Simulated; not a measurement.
# The (110) face of bcc W (6-atom slab): surface electronic structure, part 2 of 3

Wanted: the bands by layer, the work function or ionisation potential, and valence spectra of the (110) face of bcc W (6-atom slab). Spin–orbit coupling is left out of the bands unless a step names it.

From the literature, measured:
- Work function, clean W(110), literature thermionic value: 5.25 eV (thermionic emission (literature); single crystal used for calibration; Literature thermionic value used here to calibrate the spectrometer). Quoted in “Viable thermionic emission from graphene-covered metals”, 2012, arxiv:1204.5260.
- Band energy, binding energy below Fermi level of the linear surface-band crossing at kx = 0.80 A^-1, ky = 0 (a figure caption prints 0.84 eV instead): 0.96 eV (spin-resolved time-of-flight momentum microscopy (ARPES); clean W(110) single-crystal surface; Paper is inconsistent: a figure caption reportedly prints 0.84 eV for this crossing; described as an anomalous surface resonance.). “Spin texture of time-reversal symmetry invariant surface states on W(110)”, 2016, pmc:4942615.
- Work function, clean W(110): 5.22 eV (Literature experimental value quoted in the paper's theory part, without source or temperature). Quoted in “Observation of hydrogen-induced Dzyaloshinskii-Moriya interaction and reversible switching of magnetic chirality”, 2021, arxiv:2103.01166.

DFT, PBE, plane-wave PAW, default files, scalar-relativistic.

So far. Step 2 (The crystal that the slab is cut from): At this lattice the functional leaves a pressure of 5.7 GPa, which widens the bands against the functional's own equilibrium. At the Fermi level the DOS is 0.40 states/eV a cell, and on the broadened curves W 5d holds 86 % of the total there.

### 3. Relaxing the atoms

System of this step: W. The cell holds 6 atoms: 6 W. Cell: a = 2.741 Å, b = 4.476 Å, c = 24.189 Å, α = 90.0°, β = 90.0°, γ = 144.7°. It derives from W. How the cell was made: stoichiometric; both faces alike. Regions: L1, 1 atom (1 W); L2, 1 atom (1 W); L3, 1 atom (1 W); mid, 1 atom (1 W); rest, 2 atoms (2 W). Vacuum lies along c.

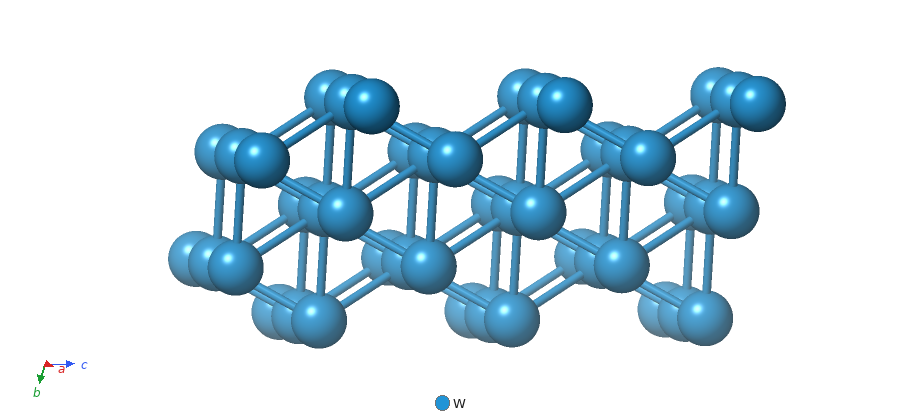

The cell of this step (tungsten blue). 2×2×1 cells are drawn. Some periodic images of atoms are drawn too.

The cut or typed positions aren't at rest, and spectra shift with geometry, so the relaxation comes first. 2 atoms are held to stand for the bulk.

input.yaml

```yaml
crystal:
  lattice:
    - [2.7407019351, 0.0, 0.0]
    - [-3.6542692468, 2.5839585647, 0.0]
    - [0.0, 0.0, 24.1888687968]
  atoms:
    - { symbol: W, position: [1.0, 1.0, 0.731281357] }
    - { symbol: W, position: [1.0, 0.5, 0.638768814] }
    - { symbol: W, position: [1.0, 1.0, 0.546256271] }
    - { symbol: W, position: [1.0, 0.5, 0.453743729] }
    - { symbol: W, position: [1.0, 1.0, 0.361231186] }
    - { symbol: W, position: [1.0, 0.5, 0.268718643] }
kpoints:
  mp_grid: { grid: [18, 18, 1] }
scf:
  occupations: { method: fermi_dirac, width: 0.05 }
  n_extra_bands: 8
hamiltonian:
  xc: pbe
  pseudopotentials: { kind: paw }
output:
  forces: true
  write_potential: true
  volumetric_format: []
relax:
  f_tol: 0.03
  max_steps: 45
  constraints: [{ sites: [2, 3] }]
```

Command:

```console
> dft run input.yaml --threads 2 --pin off --max-ram 6144MiB --backend cpu --events-out ev --progress --plain --runs-dir out
```

Numbers of over 12 decimals in the logs are rounded to 6 here.

The log of the run:

```text
[...]
Crystal: 6 atoms, lattice volume = 171.302 Å³
Basis set: ecut = 420 eV, 3419 PW (Γ), exchange–correlation on 40×60×324 points (8 copies of the dense FFT grid, shifted against one another)
Bands: 50, of which v1, the nominal top of the filled ones, is band 42 counted from 1 (41 counted from 0)
Symmetry: 8 space group operations
[...]
k-points: 91 of 324
[...]
SCF iter   1: F=—  HF=-62306.056387 eV  |F-HF|=—  |Δ(HF+E_count)|=         —  Δρ=6.68e-3  dr2=5.76e-1  ethr=1.77e-3  ⟨swp⟩=8.2  Hψ=20597  notcnv=0  defer=2
[...]
SCF iter   6: F=-62306.030454 eV  HF=-62306.030454 eV  |F-HF|=2.76e-8  |Δ(HF+E_count)|=   3.73e-6  Δρ=1.74e-5  dr2=8.16e-7  ethr=1.20e-8  ⟨swp⟩=12.5  Hψ=44763  notcnv=0
SCF 1 converged in 6 iterations: F = -62306.030454 eV  dr2 = 8.16e-7
[...]
relax step   1: F+E_penalty+E_count = -62306.03045428 eV  Δ(F+E_penalty+E_count) = +0.000e0 eV  max|allowed force component| = 7.210e-1 eV/Å  Δτ_max = 0.0000 Å  (6 SCF iters, dr2 threshold 2.25e-5 eV, accepted)
[...]
iter 1 solved again at ethr=1.31e-3 eV; its pass at ethr=3.10e-3 eV (dr2=1.10e0 eV) is discarded
[...]
SCF iter   6: F=-62305.900676 eV  HF=-62305.900677 eV  |F-HF|=1.21e-6  |Δ(HF+E_count)|=   1.73e-5  Δρ=4.55e-5  dr2=5.11e-6  ethr=3.87e-8  ⟨swp⟩=15.6  Hψ=49776  notcnv=0
SCF 2 converged in 6 iterations: F = -62305.900676 eV  dr2 = 5.11e-6
[...]
relax step   2: F+E_penalty+E_count = -62305.90067560 eV  Δ(F+E_penalty+E_count) = +1.298e-1 eV  max|allowed force component| = 1.629e0 eV/Å  Δτ_max = 0.1000 Å  (6 SCF iters, dr2 threshold 3.25e-5 eV, rejected (line search))
[...]
SCF iter   8: F=-62306.063302 eV  HF=-62306.063302 eV  |F-HF|=8.51e-9  |Δ(HF+E_count)|=   8.88e-8  Δρ=2.44e-6  dr2=2.17e-8  ethr=1.19e-10  ⟨swp⟩=12.7  Hψ=36509  notcnv=0
SCF 3 converged in 8 iterations: F = -62306.063302 eV  dr2 = 2.17e-8
relax step   3: F+E_penalty+E_count = -62306.06330218 eV  Δ(F+E_penalty+E_count) = -3.285e-2 eV  max|allowed force component| = 1.487e-1 eV/Å  Δτ_max = 0.0399 Å  (8 SCF iters, accepted)
[...]
relax step   4: F+E_penalty+E_count = -62306.06558102 eV  Δ(F+E_penalty+E_count) = -2.279e-3 eV  max|allowed force component| = 2.034e-2 eV/Å  Δτ_max = 0.0186 Å  (5 SCF iters, dr2 threshold 1.38e-6 eV, accepted)
[...]
SCF iter   4: F=-62306.065581 eV  HF=-62306.065581 eV  |F-HF|=3.74e-9  |Δ(HF+E_count)|=   2.52e-9  Δρ=1.91e-6  dr2=1.09e-8  ethr=1.19e-10  ⟨swp⟩=12.5  Hψ=35524  notcnv=0
SCF 5 converged in 4 iterations: F = -62306.065581 eV  dr2 = 1.09e-8
relax step   5: F+E_penalty+E_count = -62306.06558142 eV  Δ(F+E_penalty+E_count) = -3.916e-7 eV  max|allowed force component| = 1.990e-2 eV/Å  Δτ_max = 0.0000 Å  (4 SCF iters, accepted)
NSCF: frozen V_eff on 91 k-points
the band table was solved once a step of the walk had ended and its energy, with any forces and stress, was formed, with the checks that follow a solve (21977 applications of the Hamiltonian). They found nothing against the state; the energy, forces and stress were not computed again (output.eigenvalues in the input reference)
WARN: The output density's exchange-correlation potential varies sharply where the density is thin. Do not read a vacuum level from v_tot or v_xc, or from such a field of the output density. On a cell that repeats whose density bears no net charge and no dipole along the vacuum's axis use v_es (v_loc + v_h of the components); under efield.dipole_correction with no amplitude use v_es + v_field, which holds any externa [...]
SCF converged after 4 iterations
Free energy (F): -62306.065581 eV
[...]
Internal energy: -62306.030853 eV  (E = F + TS)
E sigma→0 (E₀):  -62306.048217 eV
Entropy (-TS):   -0.034728 eV (-5.788 meV/atom)
Fermi energy:    10.503308 eV
[...]
--- Forces (eV/Å), atoms counted from 1 ---
  atom   1  W      0.00000000     0.00000000     0.00128085
  atom   2  W      0.00000000     0.00000000    -0.01989560
  atom   3  W     -0.00000000     0.00000000     0.21024767
  atom   4  W      0.00000000     0.00000000    -0.21024767
  atom   5  W      0.00000000     0.00000000     0.01989560
  atom   6  W      0.00000000     0.00000000    -0.00128085
  max |Σ_I F_I| component: 8.67e-18 eV/Å
--- Band table (eV; the first three rows and the last of 91) ---
  k-point 0: bands = [... 38 lower, 9.2500, 9.2551, 9.3889, 9.5360, 10.2262, 10.5515, 11.1130, 11.4232, ... 4 higher]
  k-point 1: bands = [... 38 lower, 9.1480, 9.2107, 9.3610, 9.6446, 10.3418, 10.3908, 10.8961, 11.5412, ... 4 higher]
  k-point 2: bands = [... 38 lower, 9.0087, 9.0398, 9.6266, 9.7962, 10.0990, 10.3262, 10.7132, 11.7953, ... 4 higher]
  k-point 90: bands = [... 38 lower, 10.8221, 11.0923, 11.0964, 11.5523, 11.7033, 12.2280, 12.2468, 12.9741, ... 4 higher]
--- Relaxed structure (5 steps of the walk, 4 accepted, 0 SCFs on fresh bases) ---
  F+E_penalty+E_count = -62306.06558142 eV   max|allowed force component| = 1.990e-2 eV/Å
  atoms:
    - { symbol: W, position: [1.0, 1.000000, 0.730402] }
    - { symbol: W, position: [1.0, 0.500000, 0.640234] }
    - { symbol: W, position: [1.0, 1.000000, 0.546256] }
    - { symbol: W, position: [1.0, 0.500000, 0.453744] }
    - { symbol: W, position: [1.0, 1.000000, 0.359766] }
    - { symbol: W, position: [1.0, 0.500000, 0.269598] }
```

Run time: 2.1 min. Hardware: 2 threads of Arm Neoverse V1, shared host; peak memory 0.85 GiB; 4.1 min of CPU time.

The steps of the relaxation:

| step | energy less that of the first step (eV) | largest force component (eV/Å) |
| --- | --- | --- |
| 1 | 0.0000 | 0.7210 |
| 2 | 0.1298 | 1.6293 |
| 3 | -0.0328 | 0.1487 |
| 4 | -0.0351 | 0.0203 |
| 5 | -0.0351 | 0.0199 |

Relaxation step 2 was tried and not accepted.

Forces are held to the 8 operations that the run works with; a distortion that breaks them can't arise in this run.

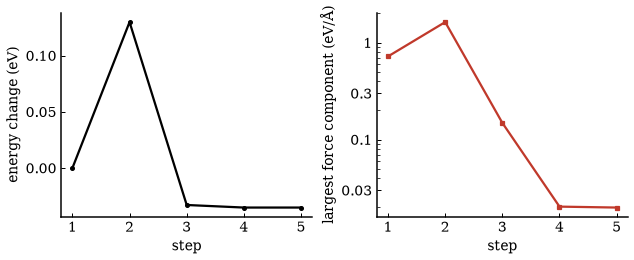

Energy and largest force along the relaxation.

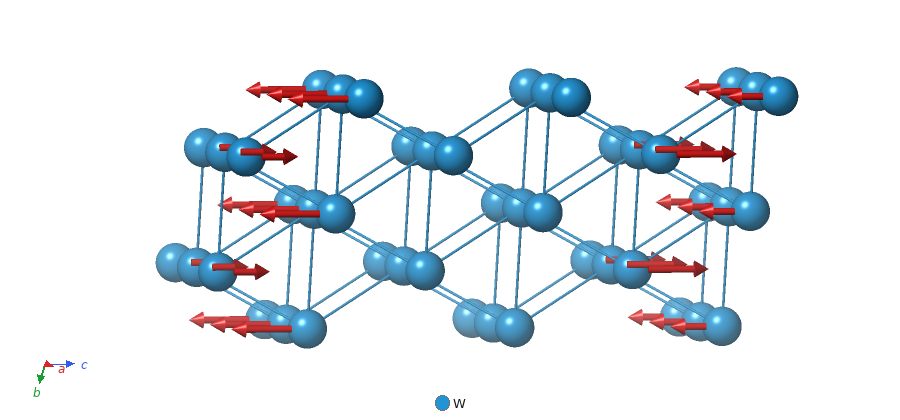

Displacements in the relaxation, exaggerated; the longest in the cell stands for 0.04 Å. 2×2×1 cells are drawn. Some periodic images of atoms are drawn too.

The atoms that moved most (Å):

| atom | dx | dy | dz | length |
| --- | --- | --- | --- | --- |
| W5 | 0.000 | 0.000 | -0.035 | 0.035 |
| W2 | 0.000 | 0.000 | 0.035 | 0.035 |
| W1 | 0.000 | 0.000 | -0.021 | 0.021 |
| W6 | 0.000 | 0.000 | 0.021 | 0.021 |

The relaxed structure:

```xyz
6
Lattice="2.7407 0.0000 0.0000 -3.6543 2.5840 0.0000 0.0000 0.0000 24.1889" Properties=species:S:1:pos:R:3
W    -0.9136    2.5840   17.6676
W     0.9136    1.2920   15.4865
W    -0.9136    2.5840   13.2133
W     0.9136    1.2920   10.9755
W    -0.9136    2.5840    8.7023
W     0.9136    1.2920    6.5213
```

Numbers from this step:

* free energy: -62306.0656 eV
* energy at zero smearing: -62306.0482 eV
* smearing term TS: 0.03473 eV
* Fermi energy: 10.50 eV
* symmetry operations: 8
* work function, upper face: 4.832 eV
* work function, lower face: 4.832 eV

The relaxation ends 5.9 meV an atom lower, with a largest force component of 0.020 eV/Å on the free atoms.

### 4. Layer-resolved bands, DOS and potential

The main run: bands along the zone's path, each state's share in the top and middle regions, the DOS and the planar potential.

input.yaml

```yaml
crystal:
  lattice:
    - [2.7407019351, 0.0, 0.0]
    - [-3.6542692468, 2.5839585647, 0.0]
    - [0.0, 0.0, 24.1888687968]
  atoms:
    - { symbol: W, position: [1.0, 1.0, 0.730402105] }
    - { symbol: W, position: [1.0, 0.5, 0.6402335168] }
    - { symbol: W, position: [1.0, 1.0, 0.546256271] }
    - { symbol: W, position: [1.0, 0.5, 0.453743729] }
    - { symbol: W, position: [1.0, 1.0, 0.3597664832] }
    - { symbol: W, position: [1.0, 0.5, 0.269597895] }
kpoints:
  mp_grid: { grid: [24, 24, 1] }
scf:
  occupations: { method: fermi_dirac, width: 0.05 }
  n_extra_bands: 8
hamiltonian:
  xc: pbe
  pseudopotentials: { kind: paw }
output:
  forces: true
  write_potential: true
  volumetric_format: []
  efg: { contact_densities: true }
  dos:
    projected: true
    de: 0.05
    e_range: [-30, 12]
    method: { smearing: { sigma: 0.15, scheme: gaussian } }
  eigenstates:
    kpoints:
      - [0.5, 0.0, 0.0]
      - [0.45833333, 0.0, 0.0]
      - [0.41666667, 0.0, 0.0]
      - [0.375, 0.0, 0.0]
      - [0.33333333, 0.0, 0.0]
      - [0.29166667, 0.0, 0.0]
      # [... 32 more points ...]
      - [0.05, 0.05, 0.0]
      - [0.025, 0.025, 0.0]
    e_range: [-8.0, 4.0]
    unfold:
      supercell_matrix: [[1, 0, 0], [0, 1, 0], [0, 0, 1]]
      layers:
        axis: 3
        edges: [0.104232, 0.406754, 0.406854, 0.593145, 0.593245, 0.895767]
```

The log of the run:

```text
[...]
Crystal: 6 atoms, lattice volume = 171.302 Å³
Basis set: ecut = 420 eV, 3419 PW (Γ), exchange–correlation on 40×60×324 points (8 copies of the dense FFT grid, shifted against one another)
Bands: 50, of which v1, the nominal top of the filled ones, is band 42 counted from 1 (41 counted from 0)
Symmetry: 8 space group operations
[...]
k-points: 157 of 576
[...]
SCF iter   1: F=—  HF=-62306.103410 eV  |F-HF|=—  |Δ(HF+E_count)|=         —  Δρ=6.67e-3  dr2=5.04e-1  ethr=1.77e-3  ⟨swp⟩=8.2  Hψ=35503  notcnv=0  defer=3
[...]
SCF iter   8: F=-62306.076487 eV  HF=-62306.076487 eV  |F-HF|=7.28e-11  |Δ(HF+E_count)|=   3.41e-8  Δρ=1.82e-6  dr2=7.76e-9  ethr=1.19e-10  ⟨swp⟩=18.2  Hψ=67627  notcnv=0
SCF 1 converged in 8 iterations: F = -62306.076487 eV  dr2 = 7.76e-9
[...]
SCF converged after 8 iterations
Free energy (F): -62306.076487 eV
[...]
Internal energy: -62306.045350 eV  (E = F + TS)
E sigma→0 (E₀):  -62306.060919 eV
Entropy (-TS):   -0.031136 eV (-5.189 meV/atom)
Fermi energy:    10.510893 eV
[...]
--- Forces (eV/Å), atoms counted from 1 ---
  atom   1  W      0.00000000     0.00000000    -0.00558722
  atom   2  W      0.00000000     0.00000000    -0.01391937
  atom   3  W     -0.00000000     0.00000000     0.21304614
  atom   4  W      0.00000000     0.00000000    -0.21304614
  atom   5  W      0.00000000     0.00000000     0.01391937
  atom   6  W      0.00000000     0.00000000     0.00558722
  max |Σ_I F_I| component: 5.20e-18 eV/Å
[...]
atom   1  W  V_zz =   +33.391817   η = 0.0143   by run symmetry: allowed
            electrostatic potential = -14806.477609 V   contact ρ = 8822130.148921 e/Å³
  atom   2  W  V_zz =    -5.342893   η = 0.9896   by run symmetry: allowed
            electrostatic potential = -14806.477696 V   contact ρ = 8822104.536510 e/Å³
  atom   3  W  V_zz =    +1.220380   η = 0.4618   by run symmetry: allowed
            electrostatic potential = -14806.457620 V   contact ρ = 8822101.117767 e/Å³
  atom   4  W  V_zz =    +1.220380   η = 0.4618   by run symmetry: allowed
            electrostatic potential = -14806.457620 V   contact ρ = 8822101.117767 e/Å³
  atom   5  W  V_zz =    -5.342893   η = 0.9896   by run symmetry: allowed
            electrostatic potential = -14806.477696 V   contact ρ = 8822104.536510 e/Å³
  atom   6  W  V_zz =   +33.391817   η = 0.0143   by run symmetry: allowed
            electrostatic potential = -14806.477609 V   contact ρ = 8822130.148921 e/Å³
--- Band table (eV; the first three rows and the last of 157) ---
  k-point 0: bands = [... 38 lower, 9.2547, 9.2552, 9.3880, 9.5314, 10.2276, 10.5551, 11.1137, 11.4223, ... 4 higher]
  k-point 1: bands = [... 38 lower, 9.1886, 9.2414, 9.3494, 9.6005, 10.2956, 10.4614, 10.9859, 11.4909, ... 4 higher]
  k-point 2: bands = [... 38 lower, 9.0699, 9.1206, 9.4615, 9.7386, 10.2320, 10.4383, 10.7027, 11.6659, ... 4 higher]
  k-point 156: bands = [... 38 lower, 10.8193, 11.0919, 11.0934, 11.5566, 11.7075, 12.2261, 12.2502, 12.9757, ... 4 higher]
```

It took 72 s on 2 threads; peak memory 1.1 GiB.

Numbers from this step:

```
free energy                                    : -62306.0765 eV
energy at zero smearing                        : -62306.0609 eV
smearing term TS                               : 0.03114 eV
Fermi energy                                   : 10.51 eV
share of occupied states in no projected shell : 0.0228 of the occupied states in the window
DOS at the Fermi level                         : 3.742 states/eV/cell
work function, upper face                      : 4.825 eV
work function, lower face                      : 4.825 eV
```

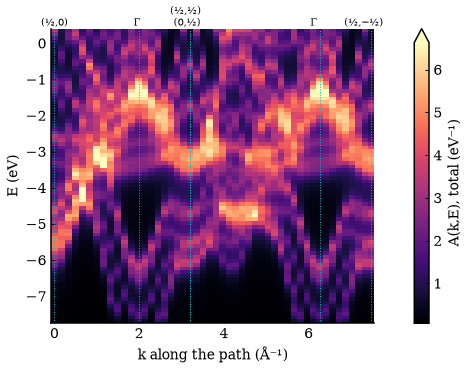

A(k,E), total over k along the path and E. Zero: Fermi level.

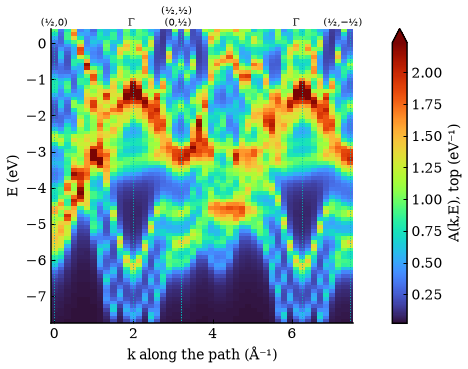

A(k,E), top over k along the path and E. Zero: Fermi level.

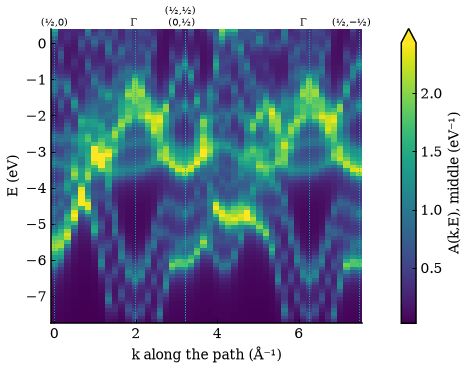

A(k,E), middle over k along the path and E. Zero: Fermi level.

Peaks of A(k,E) at the labelled points: for each region the eleven nearest the zero at most, each over 6 % of that point's highest, and the highest may be left out; weight and spread sum the levels within three half widths or 0.3 eV, so near peaks share levels. Peaks of the spectral function, the first 40 of 95 rows:

| point | weight on | E (eV) | A (1/eV) | weight near the peak | rms spread of levels (eV) |
| --- | --- | --- | --- | --- | --- |
| (½,0) | total | -5.64 | 4.819 | 6 | 0.323 |
| (½,0) | total | -5.44 | 4.761 | 5 | 0.243 |
| (½,0) | total | -4.62 | 4.079 | 4 | 0.354 |
| (½,0) | total | -4.06 | 2.351 | 3 | 0.266 |
| (½,0) | total | -3.3 | 2.149 | 1 | 0 |
| (½,0) | total | -2.6 | 3.397 | 2 | 0.038 |
| (½,0) | top | -5.38 | 1.465 | 1.573 | 0.255 |
| (½,0) | top | -5.08 | 1.319 | 2.09 | 0.382 |
| (½,0) | top | -4.62 | 1.622 | 1.574 | 0.341 |
| (½,0) | top | -4.08 | 0.795 | 1.154 | 0.254 |
| (½,0) | top | -3.3 | 0.564 | 0.229 | 0 |
| (½,0) | top | -2.6 | 1.26 | 0.756 | 0.038 |
| (½,0) | top | -1.1 | 0.8 | 0.637 | 0.13 |
| (½,0) | middle | -5.64 | 2.113 | 2.377 | 0.292 |
| (½,0) | middle | -4.62 | 0.835 | 0.852 | 0.378 |
| (½,0) | middle | -4.06 | 0.763 | 0.692 | 0.282 |
| (½,0) | middle | -3.3 | 1.02 | 0.541 | 0 |
| (½,0) | middle | -2.62 | 0.889 | 0.487 | 0.034 |
| (½,0) | middle | -1.24 | 0.897 | 0.726 | 0.13 |
| Γ | total | -7.52 | 1.753 | 1 | 0 |
| Γ | total | -6.18 | 3.601 | 3 | 0.175 |
| Γ | total | -3.24 | 2.626 | 3 | 0.318 |
| Γ | total | -2.74 | 2.429 | 2 | 0.242 |
| Γ | total | -1.26 | 7.325 | 7 | 0.212 |
| Γ | total | -0.26 | 2.749 | 2 | 0.164 |
| Γ | total | 0.02 | 2.699 | 3 | 0.366 |
| Γ | top | -7.52 | 0.556 | 0.317 | 0 |
| Γ | top | -6.18 | 1.433 | 1.04 | 0.145 |
| Γ | top | -3.24 | 0.969 | 0.963 | 0.292 |
| Γ | top | -2.74 | 0.762 | 0.74 | 0.238 |
| Γ | top | -1.26 | 2.644 | 2.385 | 0.197 |
| Γ | top | -0.26 | 1.135 | 0.89 | 0.164 |
| Γ | top | 0.02 | 1.134 | 1.27 | 0.357 |
| Γ | middle | -7.52 | 0.641 | 0.365 | 0 |
| Γ | middle | -6.54 | 1.14 | 0.919 | 0.167 |
| Γ | middle | -3.5 | 1.058 | 0.677 | 0.11 |
| Γ | middle | -2.74 | 0.904 | 0.52 | 0.207 |
| Γ | middle | -1.9 | 1.706 | 1.962 | 0.258 |
| Γ | middle | -1.56 | 2.004 | 3.153 | 0.382 |
| Γ | middle | -1.28 | 2.033 | 2.228 | 0.239 |

The DOS has structure finer than the step of the table below, so its rows give means over 1 eV, whole bins alone (the curve runs from -11.2 to 0.125 eV). Peaks (eV: height): total -4.6: 6.61, -3.0: 9.91, -2.0: 8.49; W 5d -4.6: 5.51, -3.0: 9.41, -2.1: 7.37; W 6s -6.0: 1.39, -1.9: 0.742; W 6p* -4.6: 0.129, -3.0: 0.234, -1.9: 0.382.

* holds the states left over by the projection beside any projected weight of its own. DOS against E, zero at the Fermi level; means over each step; values in states/eV/cell:

| E (eV) | total | W 5d | W 6s | W 6p* |
| --- | --- | --- | --- | --- |
| -10 | 0.00230 | 0 | 0.00228 | 1.6e-5 |
| -9 | 0.199 | 0.00184 | 0.194 | 0.00297 |
| -8 | 0.462 | 0.0206 | 0.429 | 0.0123 |
| -7 | 0.846 | 0.128 | 0.690 | 0.0271 |
| -6 | 2.80 | 1.59 | 1.16 | 0.0550 |
| -5 | 5.26 | 4.13 | 1.03 | 0.0983 |
| -4 | 4.15 | 3.73 | 0.334 | 0.0882 |
| -3 | 8.29 | 7.89 | 0.200 | 0.193 |
| -2 | 7.56 | 6.67 | 0.586 | 0.312 |
| -1 | 4.73 | 3.92 | 0.501 | 0.311 |

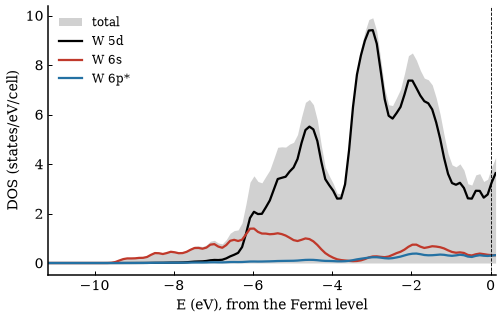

DOS, plotted against E.

(Part 2 of 3 ends here.)

[Logs are printed without paths, hosts, clocks, repeated set-up lines and the standing remarks that a program may print on its own settings, such as how far it seeks lower states.]

[Hosts, paths, dates, database ids (printed as entryN), source tags and the programs' standing remarks are cut or masked in the printed files.]

[Maps of the electrostatic potential energy from the program leave out the sawtooth potential of an applied field or a dipole correction, so their vacuum need not be flat; work functions include it.]
